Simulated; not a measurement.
# How the valence spectrum of SrLi₂SnS₄ changes with photon energy

SrLi₂SnS₄, tetragonal, space group I4̄2m (No. 121); a = 6.659 Å and c = 7.918 Å. Calculated with the PBE functional (a plane-wave cutoff of 420 eV and 6 × 6 × 6 k-points); the density of states was taken on 10 × 10 × 10 k-points. Each shell's density of states is weighted with its atomic cross section and its angular factor (unpolarised light, analyser at 45°) and broadened (Gaussian of 0.45 eV, Lorentzian of 0.2 eV).

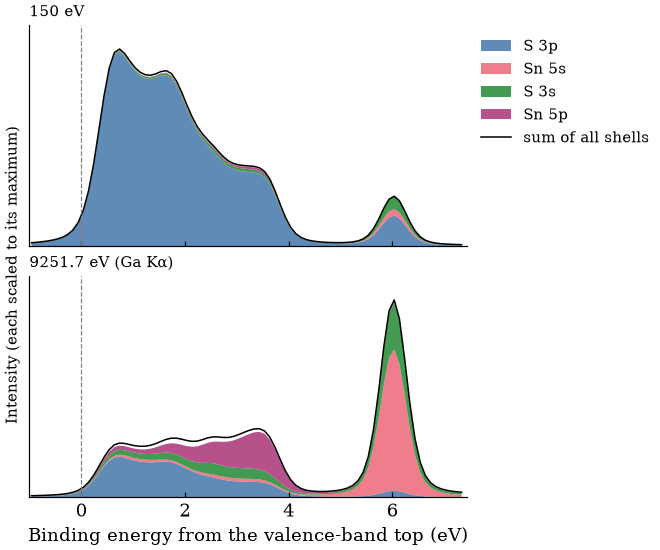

At 150 eV the plotted intensity is almost purely S 3p (94 %). At 9251.7 eV the plotted intensity is a mix of Sn 5s (30 %), S 3p (29 %) and Sn 5p (18 %). The share of Sn 5s grows the most on going to the higher photon energy. Between 150 and 9251.7 eV the cross section per electron falls by a factor of 140000 for S 3p and of 1100 for Sn 5s. Other strong lines lie outside the plot: S 3s at 11.1 eV, Sr 4p at 16.1 eV and Sn 4d at 20.9 eV. Measured levels of such inner shells lie deeper. Spin–orbit coupling, left out here, splits the Sn 4d line.

The levels are Kohn–Sham ones, so measured peaks can lie elsewhere, and satellites and background are missing. Spin–orbit coupling is left out; with Sn it would split and shift some states.

Run time: 42 s on 4 threads of Arm Neoverse V2, shared host (SCF, bands and DOS, PBE, SrLi2SnS4, 8 atoms, k-mesh 6×6×6, cutoff 420 eV, dense mesh 10×10×10).
